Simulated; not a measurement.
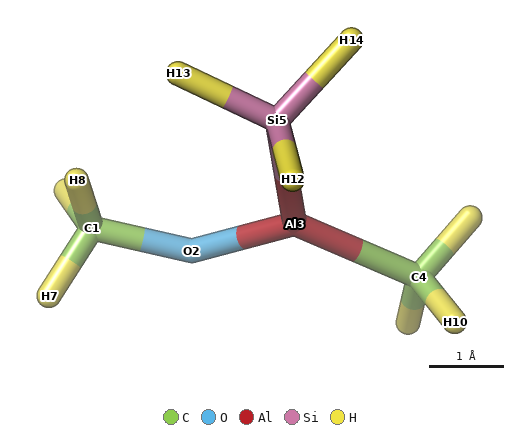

*The input geometry (stick view, seen at a tilt; atoms are numbered from 1 in the order of the input). Sticks mark near contacts.*

Bond lengths as drawn: Al–C 1.94 Å, Al–O 1.69 Å, Al–Si 2.46 Å, C–H 1.09 to 1.10 Å, C–O 1.40 Å and H–Si 1.49 Å.

# Molecular dynamics of C₂H₉AlOSi

System: C₂H₉AlOSi, SMILES C[O][Al]([CH3])[SiH3].
Method: RKS PBE-d3bj/def2-SVP.

The geometry comes from this level: PBE0-D4/def2-TZVP. Figures and captions count atoms from 1; the log counts them from 0 in places.

### The program's output
```
Functional definition: PBE
  name "PBE"
  cite "Perdew, Burke & Ernzerhof, Phys. Rev. Lett. 77, 3865 (1996) doi:10.1103/PhysRevLett.77.3865"
  parent pbe
  parameter kappa = 0.804
  parameter beta = 0.06672455060314922
  exchange = pbe_x(kappa = kappa, mu = beta*pi^2/3)
  correlation = pbe_c(beta = beta)
1370 factors; their error is unknown
mean field evaluation 1: about -18707.7085 eV, gradient 7.9e1 eV
mean field evaluation 2: about -18635.7993 eV, gradient 1.8e2 eV
mean field evaluation 4: about -18722.0265 eV, gradient 1.2e1 eV
mean field evaluation 8: about -18722.3757 eV, gradient 1.3e-1 eV
mean field evaluation 16: about -18722.2988 eV, gradient 7.0e-4 eV
mean field -18722.29882336 eV, -688.0317913284 hartree, gradient 3.6e-5 eV, S^2 0.000000; 0 other end points of the search recorded, 0 dependent functions left out
the calculation of the forces begins
reference -18722.29886762 eV, -688.0317929551 hartree; 28, 28 occupied and 95, 95 virtual orbitals, 1370 factors
md step     0: t =     0.00 fs  T =   300.0 K  F+E_penalty+E_count = -18722.55952912 eV  E_kin = 0.465336 eV  conserved = -18722.09419313 eV  (29 SCF iters)
these checks for a lower state are left out or cut short: starts, cluster_reference, orbital_swaps, neighbouring_geometries, increment
1370 factors; their error is unknown
mean field -18722.26819095 eV, -688.0306656082 hartree, gradient 2.5e-5 eV, S^2 0.000000; 0 other end points of the search recorded, 0 dependent functions left out
the calculation of the forces begins
reference -18722.26823540 eV, -688.0306672419 hartree; 28, 28 occupied and 95, 95 virtual orbitals, 1370 factors
md step     1: t =     1.00 fs  T =   282.9 K  F+E_penalty+E_count = -18722.52834491 eV  E_kin = 0.438746 eV  conserved = -18722.08959874 eV  (30 SCF iters, 3 dispersion substeps)
[... from here on the SCF iterations and repeated set-up lines of each step are left out, up to the last step ...]
md step     2: t =     2.00 fs  T =   233.9 K  F+E_penalty+E_count = -18722.44742847 eV  E_kin = 0.362849 eV  conserved = -18722.08457947 eV  (30 SCF iters, 3 dispersion substeps)
md step     3: t =     3.00 fs  T =   197.6 K  F+E_penalty+E_count = -18722.38995508 eV  E_kin = 0.306570 eV  conserved = -18722.08338548 eV  (31 SCF iters, 3 dispersion substeps)
md step     4: t =     4.00 fs  T =   189.0 K  F+E_penalty+E_count = -18722.37744235 eV  E_kin = 0.293153 eV  conserved = -18722.08428910 eV  (32 SCF iters, 3 dispersion substeps)
md step     5: t =     5.00 fs  T =   199.7 K  F+E_penalty+E_count = -18722.39602927 eV  E_kin = 0.309759 eV  conserved = -18722.08627064 eV  (31 SCF iters, 3 dispersion substeps)
md step     6: t =     6.00 fs  T =   208.5 K  F+E_penalty+E_count = -18722.41298929 eV  E_kin = 0.323335 eV  conserved = -18722.08965447 eV  (31 SCF iters, 3 dispersion substeps)
md step     7: t =     7.00 fs  T =   187.8 K  F+E_penalty+E_count = -18722.38195364 eV  E_kin = 0.291237 eV  conserved = -18722.09071694 eV  (31 SCF iters, 3 dispersion substeps)
md step     8: t =     8.00 fs  T =   140.9 K  F+E_penalty+E_count = -18722.30240127 eV  E_kin = 0.218510 eV  conserved = -18722.08389090 eV  (31 SCF iters, 3 dispersion substeps)
md step     9: t =     9.00 fs  T =   126.4 K  F+E_penalty+E_count = -18722.27641073 eV  E_kin = 0.196102 eV  conserved = -18722.08030860 eV  (32 SCF iters, 3 dispersion substeps)
md step    10: t =    10.00 fs  T =   167.1 K  F+E_penalty+E_count = -18722.34855090 eV  E_kin = 0.259165 eV  conserved = -18722.08938632 eV  (31 SCF iters, 3 dispersion substeps)
md step    11: t =    11.00 fs  T =   196.0 K  F+E_penalty+E_count = -18722.39717152 eV  E_kin = 0.303960 eV  conserved = -18722.09321161 eV  (31 SCF iters, 3 dispersion substeps)
md step    12: t =    12.00 fs  T =   173.9 K  F+E_penalty+E_count = -18722.35786598 eV  E_kin = 0.269816 eV  conserved = -18722.08805005 eV  (31 SCF iters, 3 dispersion substeps)
md step    13: t =    13.00 fs  T =   135.7 K  F+E_penalty+E_count = -18722.29430018 eV  E_kin = 0.210563 eV  conserved = -18722.08373722 eV  (31 SCF iters, 3 dispersion substeps)
md step    14: t =    14.00 fs  T =   120.1 K  F+E_penalty+E_count = -18722.26977696 eV  E_kin = 0.186253 eV  conserved = -18722.08352401 eV  (32 SCF iters, 3 dispersion substeps)
md step    15: t =    15.00 fs  T =   132.7 K  F+E_penalty+E_count = -18722.29060737 eV  E_kin = 0.205797 eV  conserved = -18722.08481000 eV  (32 SCF iters, 3 dispersion substeps)
md step    16: t =    16.00 fs  T =   160.7 K  F+E_penalty+E_count = -18722.33592342 eV  E_kin = 0.249280 eV  conserved = -18722.08664315 eV  (31 SCF iters, 3 dispersion substeps)
md step    17: t =    17.00 fs  T =   183.8 K  F+E_penalty+E_count = -18722.37465901 eV  E_kin = 0.285100 eV  conserved = -18722.08955934 eV  (30 SCF iters, 3 dispersion substeps)
md step    18: t =    18.00 fs  T =   178.5 K  F+E_penalty+E_count = -18722.36709007 eV  E_kin = 0.276883 eV  conserved = -18722.09020669 eV  (30 SCF iters, 3 dispersion substeps)
md step    19: t =    19.00 fs  T =   150.0 K  F+E_penalty+E_count = -18722.31674969 eV  E_kin = 0.232616 eV  conserved = -18722.08413367 eV  (32 SCF iters, 3 dispersion substeps)
md step    20: t =    20.00 fs  T =   149.5 K  F+E_penalty+E_count = -18722.31341506 eV  E_kin = 0.231848 eV  conserved = -18722.08156665 eV  (31 SCF iters, 3 dispersion substeps)
md step    21: t =    21.00 fs  T =   192.7 K  F+E_penalty+E_count = -18722.38856251 eV  E_kin = 0.298897 eV  conserved = -18722.08966556 eV  (31 SCF iters, 3 dispersion substeps)
md step    22: t =    22.00 fs  T =   219.6 K  F+E_penalty+E_count = -18722.43344204 eV  E_kin = 0.340702 eV  conserved = -18722.09274023 eV  (31 SCF iters, 3 dispersion substeps)
md step    23: t =    23.00 fs  T =   198.9 K  F+E_penalty+E_count = -18722.39633841 eV  E_kin = 0.308444 eV  conserved = -18722.08789477 eV  (31 SCF iters, 3 dispersion substeps)
md step    24: t =    24.00 fs  T =   163.8 K  F+E_penalty+E_count = -18722.33821498 eV  E_kin = 0.254095 eV  conserved = -18722.08411949 eV  (31 SCF iters, 3 dispersion substeps)
md step    25: t =    25.00 fs  T =   148.4 K  F+E_penalty+E_count = -18722.31449170 eV  E_kin = 0.230167 eV  conserved = -18722.08432483 eV  (32 SCF iters, 3 dispersion substeps)
md step    26: t =    26.00 fs  T =   154.2 K  F+E_penalty+E_count = -18722.32495523 eV  E_kin = 0.239254 eV  conserved = -18722.08570091 eV  (32 SCF iters, 3 dispersion substeps)
md step    27: t =    27.00 fs  T =   168.1 K  F+E_penalty+E_count = -18722.34773473 eV  E_kin = 0.260787 eV  conserved = -18722.08694742 eV  (31 SCF iters, 3 dispersion substeps)
md step    28: t =    28.00 fs  T =   175.3 K  F+E_penalty+E_count = -18722.36071088 eV  E_kin = 0.271844 eV  conserved = -18722.08886697 eV  (30 SCF iters, 3 dispersion substeps)
md step    29: t =    29.00 fs  T =   160.1 K  F+E_penalty+E_count = -18722.33772037 eV  E_kin = 0.248307 eV  conserved = -18722.08941309 eV  (30 SCF iters, 3 dispersion substeps)
these checks for a lower state are left out or cut short: starts, cluster_reference, orbital_swaps, neighbouring_geometries, increment
1370 factors; their error is unknown
mean field -18722.02981952 eV, -688.0219056196 hartree, gradient 2.4e-5 eV, S^2 0.000000; 0 other end points of the search recorded, 0 dependent functions left out
the calculation of the forces begins
reference -18722.02986430 eV, -688.0219072654 hartree; 28, 28 occupied and 95, 95 virtual orbitals, 1370 factors
1370 factors; their error is unknown
mean field evaluation 256: about -18722.0174 eV, gradient 4.8e0 eV
mean field -18722.02981952 eV, -688.0219056196 hartree, gradient 2.4e-5 eV, S^2 0.000000; 1 other end points of the search recorded, 0 dependent functions left out
the calculation of the forces begins
reference -18722.02986430 eV, -688.0219072654 hartree; 28, 28 occupied and 95, 95 virtual orbitals, 1370 factors
md step    30: t =    30.00 fs  T =   126.9 K  F+E_penalty+E_count = -18722.28155940 eV  E_kin = 0.196848 eV  conserved = -18722.08471149 eV  (30 SCF iters, 3 dispersion substeps)
```

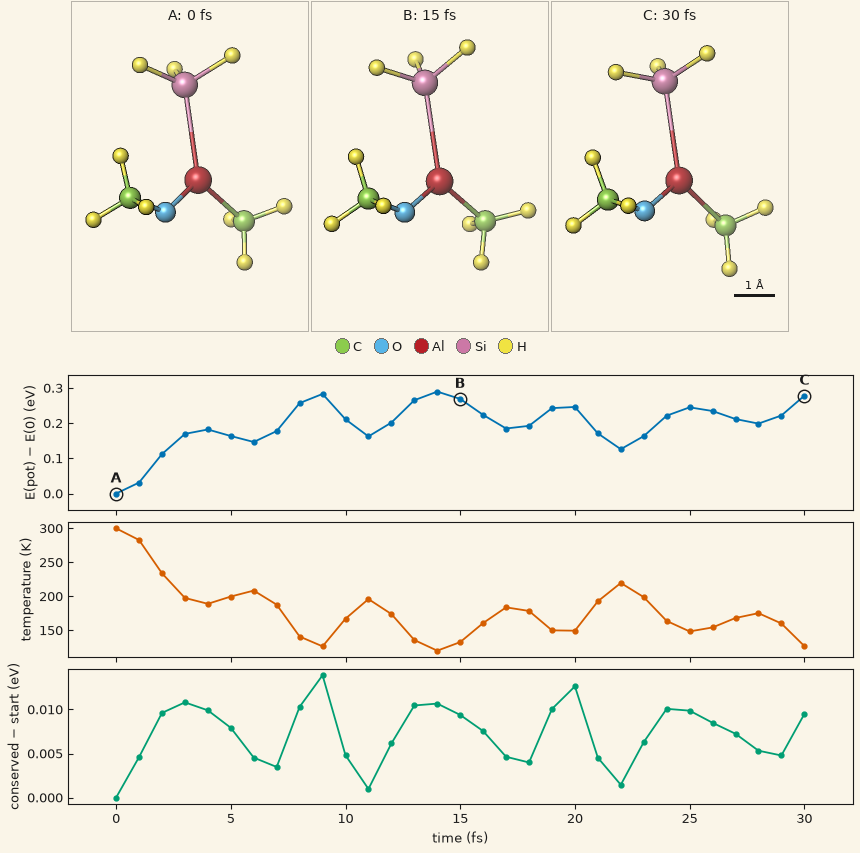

*Frames of the molecular dynamics (ball-and-stick, seen at a tilt) above the curves, on which the letters mark them.*

The trajectory kept here has 31 frames over 30 fs. The temperature starts at 300 K, ranges from 120 to 300 K and averages 166 K over the second half. The potential energy ends 0.278 eV above its first value. The conserved quantity stays within 0.014 eV. After an unweighted best fit of the last frame on the first, the root-mean-square displacement is 0.15 Å, and H12 has moved furthest (0.27 Å).

```
Total energy: -18722.28160419 eV, -688.0311585356 hartree
Atom 0 at    -1.754443     1.485882     1.132179 Å, force     1.114659     0.509615    -0.267406 eV/Å
Atom 1 at    -0.834192     0.418305     1.211354 Å, force     0.130885    -0.224929    -0.222354 eV/Å
Atom 2 at     0.302061    -0.465883     0.227098 Å, force     0.031513    -0.064602     0.210802 eV/Å
Atom 3 at     1.275921    -2.041472     1.058673 Å, force     0.278471     2.313557     1.466457 eV/Å
Atom 4 at     0.554650     0.395129    -2.175700 Å, force    -0.246283    -0.035099     1.592798 eV/Å
Atom 5 at    -2.753285     1.144624     1.457816 Å, force    -0.196668     0.079318     0.275510 eV/Å
Atom 6 at    -1.367260     2.343551     1.804752 Å, force    -0.708939    -0.752069    -0.742571 eV/Å
Atom 7 at    -1.873937     1.862212     0.062743 Å, force     0.112503    -0.016235     0.689543 eV/Å
Atom 8 at     1.096188    -2.258541     2.163129 Å, force     0.016855     0.193126    -1.021345 eV/Å
Atom 9 at     2.367489    -1.882257     0.905991 Å, force     0.026521     0.215709     0.200428 eV/Å
Atom 10 at     1.097704    -2.881538     0.456926 Å, force    -0.713629    -2.046871    -1.128353 eV/Å
Atom 11 at     1.709426     1.342049    -2.243589 Å, force     0.278293    -0.033731    -0.242949 eV/Å
Atom 12 at    -0.661327     1.234041    -2.376895 Å, force    -0.279261     0.118432    -0.259534 eV/Å
Atom 13 at     0.583046    -0.733499    -3.122607 Å, force     0.155080    -0.256221    -0.551025 eV/Å
Dipole moment:    -0.007748    -0.013213    -0.011999 e Å
```

### Trajectory as extended XYZ (Å, eV, eV/Å), 7 of the 31 frames kept, from step=0 to step=30
```
14
Properties=species:S:1:pos:R:3:forces:R:3 step=0 time_fs=0.0 energy=-18722.55953 temperature=300.0
C    -1.6857    1.4458    1.0743    0.2296  -0.2981   0.0592
O    -0.8167    0.3634    1.2231   -0.2970   0.1247   0.4729
Al    0.2802   -0.4386    0.2156    0.4779  -0.3166  -0.5164
C     1.2582   -1.9369    0.9749   -0.1865   0.2821  -0.1284
Si    0.5361    0.3729   -2.0938   -0.0427  -0.0957   0.2806
H    -2.7134    1.1369    1.2930   -0.5761  -0.1053   0.1207
H    -1.4196    2.2433    1.7762    0.0880   0.4619   0.3682
H    -1.6671    1.8665    0.0605   -0.0322   0.2709  -0.5299
H     1.0053   -2.0911    2.0264   -0.1334  -0.0726   0.5333
H     2.3392   -1.7806    0.9031    0.5335   0.0828  -0.0402
H     1.0407   -2.8629    0.4332   -0.1109  -0.4534  -0.2738
H     1.8532    1.0502   -2.2831    0.2796   0.1439  -0.0458
H    -0.5152    1.3510   -2.4974   -0.2238   0.2119  -0.0894
H     0.4919   -0.7488   -3.0772   -0.0060  -0.2363  -0.2110
14
Properties=species:S:1:pos:R:3:forces:R:3 step=5 time_fs=5.0 energy=-18722.39603 temperature=199.7
C    -1.7079    1.4598    1.0911   -0.0870   0.1095  -0.4350
O    -0.8271    0.3825    1.2269    0.0660  -0.4256   0.1944
Al    0.2900   -0.4596    0.2316    0.0161   0.3983  -0.7664
C     1.2671   -1.9455    0.9679    0.1454  -1.3323  -0.0890
Si    0.5418    0.3769   -2.1045   -0.1946  -0.2213  -0.6860
H    -2.7778    1.1400    1.2970    0.6417   0.3069   0.1175
H    -1.3713    2.2763    1.7890   -0.5000  -0.1592  -0.2553
H    -1.6887    1.8489    0.0302   -0.1167   0.1238   0.4496
H     0.9256   -1.9718    2.0464    0.3263  -0.4673  -0.5742
H     2.3902   -1.8203    0.9372   -0.6475  -0.0201   0.0423
H     1.0325   -2.9453    0.3887    0.2544   1.4698   1.1050
H     1.8464    1.0804   -2.4074   -0.0057   0.1204   0.2126
H    -0.5795    1.3241   -2.5241    0.1907  -0.0579   0.1409
H     0.5378   -0.6853   -3.2305   -0.0889   0.1549   0.5435
14
Properties=species:S:1:pos:R:3:forces:R:3 step=10 time_fs=10.0 energy=-18722.34855 temperature=167.1
C    -1.7287    1.4739    1.0996    0.9715   0.2735  -0.2569
O    -0.8366    0.3956    1.2336    0.3027  -0.5298  -0.1323
Al    0.3001   -0.4772    0.2410   -0.3466   0.9152  -0.7512
C     1.2782   -1.9656    0.9631   -0.2114   1.8581   1.1034
Si    0.5463    0.3795   -2.1201    0.1138   0.2742  -0.4664
H    -2.7570    1.1902    1.3365   -0.5489  -0.2633   0.2872
H    -1.4155    2.3069    1.7778   -0.1788  -0.1127  -0.0797
H    -1.7340    1.8701    0.0608   -0.0422   0.1525  -0.0932
H     0.9036   -1.9578    1.9954    0.0614  -0.4028   0.5160
H     2.3582   -1.8549    0.9782    0.7307   0.1830  -0.0261
H     1.0392   -2.8704    0.4923   -0.5746  -2.0238  -0.9764
H     1.8389    1.1371   -2.4815   -0.3311  -0.0436   0.4218
H    -0.6087    1.2919   -2.5218    0.1673   0.0037   0.1736
H     0.5637   -0.6035   -3.2762   -0.1137  -0.2840   0.2803
14
Properties=species:S:1:pos:R:3:forces:R:3 step=15 time_fs=15.0 energy=-18722.29061 temperature=132.7
C    -1.7373    1.4892    1.1026   -0.5567  -0.4889   0.1396
O    -0.8420    0.4017    1.2385    0.2623  -0.0671  -0.3905
Al    0.3071   -0.4868    0.2437   -0.5839   1.1405  -0.7065
C     1.2860   -1.9684    0.9732   -0.3536  -2.1293   0.2234
Si    0.5513    0.3838   -2.1392   -0.1073   0.0287   0.4434
H    -2.7893    1.2019    1.4204    0.5868  -0.0675  -0.3308
H    -1.4912    2.3347    1.7682    0.4153   0.1166   0.2845
H    -1.7915    1.9207    0.0777    0.0243  -0.1856  -0.1277
H     0.9071   -2.0394    2.0291    0.3232  -0.0877  -0.1906
H     2.4102   -1.8622    1.0106   -0.6797  -0.1417  -0.1686
H     0.9823   -3.0251    0.4870    0.7378   2.0262   0.7149
H     1.7719    1.1927   -2.4632    0.2246   0.1895   0.2382
H    -0.6074    1.2653   -2.4818   -0.2396   0.2467   0.0271
H     0.5640   -0.5889   -3.2609   -0.0537  -0.5804  -0.1564
14
Properties=species:S:1:pos:R:3:forces:R:3 step=20 time_fs=20.0 energy=-18722.31342 temperature=149.5
C    -1.7509    1.4978    1.1079    0.8611   0.4307   0.3551
O    -0.8434    0.4063    1.2375    0.2300   0.1494  -0.5628
Al    0.3092   -0.4866    0.2403   -0.4745   0.8956  -0.3300
C     1.2869   -1.9979    0.9912   -0.1919   2.3664   2.2695
Si    0.5553    0.3884   -2.1555   -0.4476  -0.2727   0.2119
H    -2.7442    1.1855    1.4499   -0.5361  -0.2366  -0.0237
H    -1.4843    2.3699    1.8031    0.1026  -0.7473  -0.5493
H    -1.8408    1.9321    0.0709    0.1304  -0.3310   0.2990
H     0.9677   -2.1380    2.0579    0.1436   0.2434  -0.1822
H     2.3734   -1.8884    1.0065    0.5375   0.1243  -0.1633
H     1.0389   -2.8995    0.5603   -0.6421  -2.7346  -1.7097
H     1.7436    1.2831   -2.3875    0.1452  -0.0470   0.0378
H    -0.6449    1.2829   -2.4324    0.0910  -0.1145  -0.0184
H     0.5524   -0.6849   -3.2581    0.0508   0.2739   0.3662
14
Properties=species:S:1:pos:R:3:forces:R:3 step=25 time_fs=25.0 energy=-18722.31449 temperature=148.4
C    -1.7541    1.5059    1.1195   -0.2031  -2.0608   0.0035
O    -0.8411    0.4126    1.2283    0.3394  -0.0530  -0.5340
Al    0.3070   -0.4784    0.2339   -0.3274   0.5035  -0.0394
C     1.2818   -2.0102    1.0339    0.0304  -1.6252  -1.5022
Si    0.5560    0.3911   -2.1692   -0.1998   0.1926   0.8220
H    -2.7632    1.1355    1.4575    0.3048   0.3499  -0.0911
H    -1.4339    2.3034    1.7703    0.2413   0.9043   0.6526
H    -1.8652    1.8835    0.0945    0.0399   0.2018  -0.4808
H     1.0520   -2.2019    2.0894   -0.2036  -0.0377   0.3662
H     2.4002   -1.8958    0.9617   -0.4616   0.0557  -0.0687
H     1.0469   -3.0315    0.4313    0.3659   1.9693   1.1019
H     1.7441    1.3582   -2.3021   -0.2297  -0.4585  -0.1142
H    -0.6672    1.2795   -2.3891    0.1714  -0.2187  -0.1268
H     0.5525   -0.7350   -3.1883    0.1319   0.2767   0.0110
14
Properties=species:S:1:pos:R:3:forces:R:3 step=30 time_fs=30.0 energy=-18722.28156 temperature=126.9
C    -1.7544    1.4859    1.1322    1.1147   0.5096  -0.2674
O    -0.8342    0.4183    1.2114    0.1309  -0.2249  -0.2224
Al    0.3021   -0.4659    0.2271    0.0315  -0.0646   0.2108
C     1.2759   -2.0415    1.0587    0.2785   2.3136   1.4665
Si    0.5546    0.3951   -2.1757   -0.2463  -0.0351   1.5928
H    -2.7533    1.1446    1.4578   -0.1967   0.0793   0.2755
H    -1.3673    2.3436    1.8048   -0.7089  -0.7521  -0.7426
H    -1.8739    1.8622    0.0627    0.1125  -0.0162   0.6895
H     1.0962   -2.2585    2.1631    0.0169   0.1931  -1.0213
H     2.3675   -1.8823    0.9060    0.0265   0.2157   0.2004
H     1.0977   -2.8815    0.4569   -0.7136  -2.0469  -1.1284
H     1.7094    1.3420   -2.2436    0.2783  -0.0337  -0.2429
H    -0.6613    1.2340   -2.3769   -0.2793   0.1184  -0.2595
H     0.5830   -0.7335   -3.1226    0.1551  -0.2562  -0.5510
```

This output came from the following input.

### The input
```yaml
crystal:
  periodic: [false, false, false]
  atoms:
    - {symbol: C, position_ang: [-1.685690, 1.445780, 1.074322]}
    - {symbol: O, position_ang: [-0.816673, 0.363390, 1.223073]}
    - {symbol: Al, position_ang: [0.280218, -0.438648, 0.215599]}
    - {symbol: C, position_ang: [1.258194, -1.936874, 0.974931]}
    - {symbol: Si, position_ang: [0.536050, 0.372886, -2.093773]}
    - {symbol: H, position_ang: [-2.713412, 1.136941, 1.292986]}
    - {symbol: H, position_ang: [-1.419581, 2.243305, 1.776245]}
    - {symbol: H, position_ang: [-1.667143, 1.866460, 0.060463]}
    - {symbol: H, position_ang: [1.005251, -2.091106, 2.026366]}
    - {symbol: H, position_ang: [2.339169, -1.780618, 0.903092]}
    - {symbol: H, position_ang: [1.040711, -2.862913, 0.433182]}
    - {symbol: H, position_ang: [1.853237, 1.050238, -2.283100]}
    - {symbol: H, position_ang: [-0.515231, 1.351002, -2.497372]}
    - {symbol: H, position_ang: [0.491898, -0.748846, -3.077215]}
basis:
  gaussian: {orbitals: def2-SVP}
hamiltonian: {xc: {name: PBE}, dispersion: d3bj}
md: {timestep: 1 fs, n_steps: 30, ensemble: nve, temperature: 300, initial_velocities: maxwell_boltzmann, seed: 544}
```

Command:
```bash
dft run in.yaml --threads 4 --pin off --events-out ev --progress --plain --max-ram 10444MiB
```

### Results in brief

```csv
quantity,value
outcome,finished
mean temperature over the second half,166 K
trajectory,"30 steps, 30 fs"
ensemble,nve
temperature in the input,300 K
time step,1 fs
potential energy (last step),−18722.2816 eV
mean-field energy (last step),−18722.0299 eV
dispersion energy (last step),−0.2517 eV
SCF solution under orbital rotations (last step),stable
largest force (length of the vector) (last step),2.753 eV/Å
dipole moment (last step),0.09 D
hardware,"4 threads of Intel Xeon @ 2.50GHz, 15 GiB of memory available, shared host"
wall time,41 s (CPU time 2.5 min)
peak memory,0.19 GiB
```

### Remarks

So short a trajectory is not equilibrated.
